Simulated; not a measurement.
# Single-point calculation of SnSe

The run: single-point calculation of SnSe (Aem2, 4 atoms in the cell). Method and program: DFT LDA, scalar-relativistic, plane waves, PAW, no spin polarisation.

The structure derives from a Materials Project entry. It belongs to a series of runs on one base structure; here: mode 1 (-56.1 1/cm) frozen in, largest displacement -0.400 A. Figures and captions count atoms from 1; the log counts them from 0 in places.

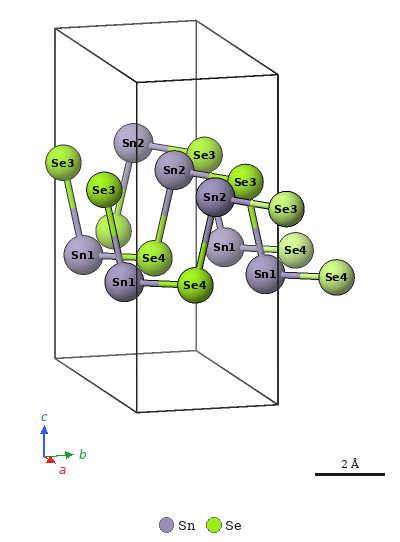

**Figure 1.** The structure (ball-and-stick view of the 2 × 1 repeat of the cell, with the vacuum cut short, seen slightly off an axis; neighbours outside the cell are drawn fainter; atoms are numbered from 1 in the order of the input). An atom can appear more than once, as a periodic image. Near neighbours in the periodic cell (some may lie outside the picture): Sn has 2 Se at 2.37 to 2.76 Å; Se has 2 Sn at 2.37 to 2.76 Å.

Summary:

| quantity | value |
| --- | --- |
| outcome | converged |
| space group (tolerance 0.01 Å) | Aem2 (39) |
| electrons treated | 60 |
| free energy | −22525.8405 eV |
| Fermi energy | 2.902 eV |
| gap on the k-point mesh | 1.57 eV |
| pressure | 2.79 GPa |
| largest force (length of the vector) | 2.921 eV/Å |
| hardware | 2 threads of Arm Neoverse V1, 24 GiB of memory available, shared host |
| wall time | 13 s (CPU time 24 s) |
| peak memory | 0.5 GiB |

Input:
```yaml
crystal:
  lattice:
    - [4.2853274191, 0.0, 0.0]
    - [0.0, 4.2853274191, 0.0]
    - [0.0, 0.0, 10.99069213]
  atoms:
    - { symbol: Sn, position: [0.5439077635, 0.0439077635, 0.37222911] }
    - { symbol: Sn, position: [0.0439077635, 0.5439077635, 0.62777089] }
    - { symbol: Se, position: [0.4339974091, -0.0660025909, 0.61603949] }
    - { symbol: Se, position: [-0.0660025909, 0.4339974091, 0.38396051] }
basis:
  ecutwfc: 420
kpoints:
  mp_grid: { grid: [6, 6, 4] }
hamiltonian:
  xc: lda
scf:
  occupations: { method: gaussian, width: 0.05 }
output:
  forces: true
  stress: true
  eigenvalues: true
```

Launch command:
```bash
dft run input.yaml --threads 2 --pin off --max-ram 5120MiB --backend cpu --events-out ev --progress --plain --runs-dir out
```

Log:
```
Engine: dft, aarch64-unknown-linux-gnu
Pseudopotentials: kind: paw
Pseudopotential: Sn, paw, valence charge 14, recommended cutoff 420 eV (normal), Sn.paw
Pseudopotential: Se, paw, valence charge 16, recommended cutoff 420 eV (normal), Se.paw
Functional definition: SPW92
  exchange = slater_x
  correlation = pw_c
Crystal: 4 atoms, lattice volume = 201.833 Å³
Basis set: ecut = 420 eV, 3933 PW (Γ)
Bands: 36, of which v1, the nominal top of the filled ones, is band 30 counted from 1 (29 counted from 0)
Symmetry: 4 space group operations
Space group: Aem2 (ITA 39), of the structure as read, at distance tolerance 5.9e-5 Å
k-points: 39 of 144 (time reversal used)
Non-local potential: Sn, projectors of the file, l = 0: 2, l = 1: 2, l = 2: 2, l = 3: 2
Non-local potential: Se, projectors of the file, l = 0: 2, l = 1: 2, l = 2: 3, l = 3: 1
PAW form: soft (Blöchl's): semilocal exchange-correlation on the pseudo side does not see the compensation charge
PAW frozen core: Sn, regenerated for the run's functional, and the local potential with it (the file was generated under x = pbe(κ = 0.804, μ = 0.2195149727645171), c = pbe(β = 0.06672455060314922))
PAW frozen core: Se, regenerated for the run's functional, and the local potential with it (the file was generated under x = pbe(κ = 0.804, μ = 0.2195149727645171), c = pbe(β = 0.06672455060314922))
PAW one-centre angular grid: Sn, 590 points (default); XC on 64 Gauss nodes
PAW one-centre angular grid: Se, 590 points (default); XC on 64 Gauss nodes
Initial density: superposition of atomic densities (neutral atoms: chi_scale 0, normalization atom), corrected by the library's trained network
Initial wavefunctions: pseudopotential atomic-orbital guess
Functional: x = slater, c = lda
SCF iter   1: F=—  HF=-22525.849897 eV  |F-HF|=—  |Δ(HF+E_count)|=         —  Δρ=4.26e-3  dr2=2.71e-2  ethr=1.77e-3  ⟨swp⟩=7.5  Hψ=6512  notcnv=0  defer=1
preconditioner: auto → Resta (q_TF=auto, 2.229 Å⁻¹)  ε∞=2.0  [insulator: Δε(μ)=1.602 eV  Ē_g=16.582 eV  σ=0.050 eV  W_gap=1.00  n_scr=38 (ndim 8)  ℏωp=16.5 eV  f_vac=0.437  D(μ)=0.00/eV (n_scr^D=0)  ε∞_Penn≈2.0  vacuum switching on, ρ_ref=2.0e-2 e/Å³]
SCF iter   2: F=—  HF=-22525.841461 eV  |F-HF|=—  |Δ(HF+E_count)|=   8.44e-3  Δρ=1.81e-3  dr2=3.90e-3  ethr=4.52e-5  ⟨swp⟩=2.0  Hψ=2664  notcnv=0  defer=66
SCF iter   3: F=—  HF=-22525.840611 eV  |F-HF|=—  |Δ(HF+E_count)|=   8.50e-4  Δρ=4.13e-4  dr2=3.92e-4  ethr=6.50e-6  ⟨swp⟩=2.2  Hψ=2092  notcnv=0  defer=27
automatic band count: iteration 3 solves 35 bands in place of 36: the levels show a gap, and the empty bands left out lie too high to hold charge; the band table lists the bands solved (type scf.n_extra_bands for more)
SCF iter   4: F=—  HF=-22525.840536 eV  |F-HF|=—  |Δ(HF+E_count)|=   7.43e-5  Δρ=9.22e-5  dr2=1.81e-5  ethr=6.54e-7  ⟨swp⟩=2.5  Hψ=1872  notcnv=0  defer=27
SCF iter   5: F=—  HF=-22525.840496 eV  |F-HF|=—  |Δ(HF+E_count)|=   4.06e-5  Δρ=2.24e-5  dr2=7.90e-7  ethr=3.02e-8  ⟨swp⟩=2.9  Hψ=2122  notcnv=0  defer=27
SCF iter   6: F=—  HF=-22525.840496 eV  |F-HF|=—  |Δ(HF+E_count)|=   2.23e-7  Δρ=5.93e-6  dr2=1.01e-7  ethr=1.67e-10  ⟨swp⟩=10.0  Hψ=6189  notcnv=0
SCF iter   7: F=-22525.840496 eV  HF=-22525.840496 eV  |F-HF|=5.96e-9  |Δ(HF+E_count)|=   3.83e-9  Δρ=1.46e-6  dr2=7.58e-9  ethr=1.67e-10  ⟨swp⟩=4.8  Hψ=4357  notcnv=0
SCF 1 converged in 7 iterations: F = -22525.840496 eV  dr2 = 7.58e-9
  greatest PAW one-centre occupation: 1.000 electrons in one spin orbital (limit 2), on the Se atom at site 3 (counted from 0), in its partial waves of l = 2
SCF converged after 7 iterations
Free energy (F): -22525.840496 eV
Harris-Foulkes:  -22525.840496 eV  (|F-HF|=5.96e-9)
Internal energy: -22525.840496 eV  (E = F + TS)
E sigma→0 (E₀):  -22525.840496 eV
Fermi energy:    2.902183 eV
--- Per-component energies (eV) ---
  E_band       = -1340.406635
  E_kinetic    = 616.329931
  E_local      = -16716.320946  (includes V_loc(G=0)·N_el)
  E_nonlocal   = -1235.216818
  E_hartree    = 8332.642452
  E_xc         = -967.560193
  E_vxc        = -396.589002  (∫ρ·V_xc dr)
  E_paw        = -11638.073753  (= ΣΔE_a)
  E_vpaw       = -273.886753  (= ΣTr[D̂ρ^β])
  E_aug_tail   = -0.001185  (compensation charges beyond the density's cutoff)
  E_ewald      = -922.924506
  E_core_change = 5.284521  (= ΣΔE_core)
  E_smearing   = -0.000000  (= −TS)
  E_closure    = 0.000000  (closes the sum)
  Σ components = -22525.840496   (vs F -22525.840496, Δ=0.00e0)
--- Forces (eV/Å), atoms counted from 1 ---
  atom   1  Sn    -2.06133068    -2.06133068    -0.15404933
  atom   2  Sn    -2.06133068    -2.06133068     0.15404933
  atom   3  Se     2.06132550     2.06132550    -0.17849447
  atom   4  Se     2.06132550     2.06132550     0.17849447
  max |Σ_I F_I| component: 1.04e-5 eV/Å
--- Stress (GPa, compression-positive) ---
        4.192493       5.224043       0.000000
        5.224043       4.192493       0.000000
        0.000000       0.000000      -0.020983
  P = ⅓ Tr σ = 2.7880 GPa (27.880 kbar)
--- Band table (eV; the first three rows and the last of 39) ---
  k-point 0: bands = ["-45.2600", "-45.2599", "-45.2420", "-45.2419", "-45.2276", "-45.2274", "-45.1861", "-45.1859", "-45.1857", "-45.1856", "-18.8283", "-18.8177", "-18.7693", "-18.7601", "-18.7491", "-18.7487", "-18.7025", "-18.6937", "-18.6840", "-18.6702", "-11.6320", "-10.5642", "-4.1433", "-2.5832", "-1.7858", "-1.0329", "-0.4649", "0.1396", "0.7259", "1.9939", "3.7916", "3.9702", "4.8626", "6.0064", "7.3140"]
  k-point 1: bands = ["-45.2600", "-45.2599", "-45.2420", "-45.2419", "-45.2276", "-45.2274", "-45.1861", "-45.1859", "-45.1857", "-45.1856", "-18.8283", "-18.8177", "-18.7693", "-18.7601", "-18.7491", "-18.7487", "-18.7025", "-18.6937", "-18.6840", "-18.6702", "-11.6320", "-10.5642", "-4.1434", "-2.5832", "-1.7846", "-1.0335", "-0.4649", "0.1416", "0.7259", "1.9929", "3.7363", "3.9703", "4.8623", "6.2680", "7.2356"]
  k-point 2: bands = ["-45.2600", "-45.2599", "-45.2420", "-45.2419", "-45.2276", "-45.2274", "-45.1861", "-45.1859", "-45.1857", "-45.1856", "-18.8283", "-18.8177", "-18.7693", "-18.7601", "-18.7491", "-18.7487", "-18.7025", "-18.6937", "-18.6840", "-18.6702", "-11.6320", "-10.5642", "-4.1435", "-2.5832", "-1.7835", "-1.0341", "-0.4648", "0.1435", "0.7259", "1.9919", "3.6859", "3.9704", "4.8620", "6.7556", "6.9297"]
  k-point 38: bands = ["-45.2600", "-45.2600", "-45.2419", "-45.2418", "-45.2276", "-45.2274", "-45.1861", "-45.1859", "-45.1856", "-45.1856", "-18.8519", "-18.8402", "-18.7574", "-18.7520", "-18.7485", "-18.7400", "-18.6892", "-18.6849", "-18.6828", "-18.6725", "-10.5864", "-10.3305", "-5.3512", "-3.9191", "-2.6401", "-1.5405", "-1.2599", "-1.1390", "0.9587", "0.9597", "4.2852", "6.0138", "6.9432", "7.1958", "7.9011"]
```

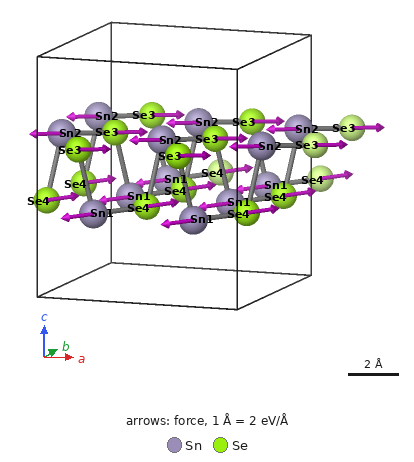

**Figure 2.** Forces on the atoms as pink arrows (ball-and-stick view of the 2 × 2 repeat of the cell, with the vacuum cut short, seen slightly off an axis; neighbours outside the cell are drawn fainter; atoms are numbered from 1 in the order of the input). The largest act on Se3, Se4 (2.92 eV/Å); Sn1, Sn2 (2.92 eV/Å). The geometry is not a stationary point of this energy.
